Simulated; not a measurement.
SiS2 (model structure): absorbance of the free sheet against photon energy.

Method: DFT, PBE, plane-wave PAW, default files, scalar-relativistic, independent-particle optical response without local fields. Run with response mesh 14×14×1, line width 0.1 eV, cutoff 420 eV, fixed occupations, geometry relaxed. Values taken over the cell's volume include its vacuum. Excitons and phonon-assisted transitions are missing, and so are local fields; PBE gaps are as a rule too small, which pulls the onset down and the polarisability up.

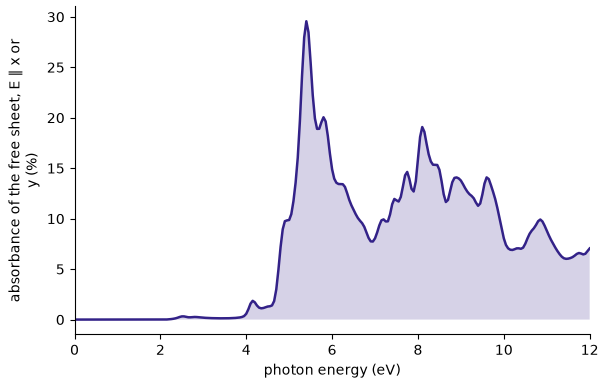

Absorbance of the free sheet, E ∥ x or y against photon energy.

What are the main numbers here, and why do they look so?

Light drives vertical transitions, so the absorption sets in only above the least direct gap, 2.22 eV, apart from the broadening. Distinct peaks of the absorbance of the free sheet, E ∥ x or y stand at 5.40 and 8.10 eV; the one at 5.4 eV is strongest. It passes 3 % of its top at 4.05 eV.

The absorbance of the free sheet, E ∥ x or y has structure finer than the step of the table below, so its rows give means over 1 eV, whole bins alone (the curve runs from 0 to 12 eV). Peaks (eV: height): 5.4: 29.6, 8.1: 19.1.

The absorbance of the free sheet, E ∥ x or y by photon energy; means over each step:

| photon energy (eV) | absorbance of the free sheet, E ∥ x or y (%) |
| --- | --- |
| 1 | 0 |
| 2 | 0.0442 |
| 3 | 0.195 |
| 4 | 0.761 |
| 5 | 12.7 |
| 6 | 16.2 |
| 7 | 9.58 |
| 8 | 15.0 |
| 9 | 12.8 |
| 10 | 9.55 |
| 11 | 8.03 |

Cost of the run (SCF and optical response, PBE, SiS2, 3 atoms, k-mesh 8×8×1, cutoff 420 eV, dense mesh 14×14×1): 12 s of wall time on 4 threads of Intel Xeon Platinum 8259CL at 2.50GHz (Skylake/Cascade Lake), shared host.

[Hosts, paths, dates, database ids (printed as entryN), source tags and the programs' standing remarks are cut or masked in the printed files.]
